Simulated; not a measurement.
# How long are the bonds of Zr₀.₈₁₂W₀.₁₈₈C?

A rock-salt alloy, Zr₀.₈₁₂W₀.₁₈₈C, in a cell of 32 atoms. A PBE calculation by the program (a plane-wave cutoff of 420 eV and 5 × 3 × 3 k-points). The mixed sites were filled at random, and cell and atoms were relaxed.

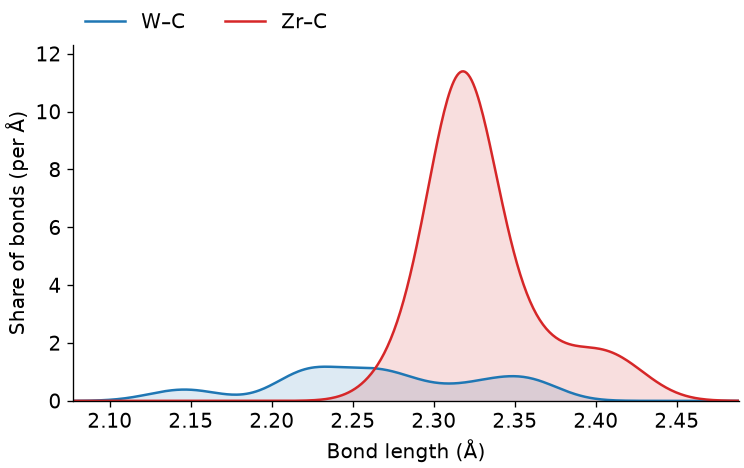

W–C bonds average 2.266 Å and Zr–C bonds 2.330 Å. That is a difference of 0.06 Å between atoms that share one kind of site, so the atoms round them have to move. The mean over all bonds is 2.318 Å. The curves are smoothed by 0.019 Å.

Cost of the run (cell relaxation, PBE, Zr13W3C16, 32 atoms, k-mesh 5×3×3, cutoff 420 eV): 4.7 min of wall time on 8 threads of Arm Neoverse V1, shared host.
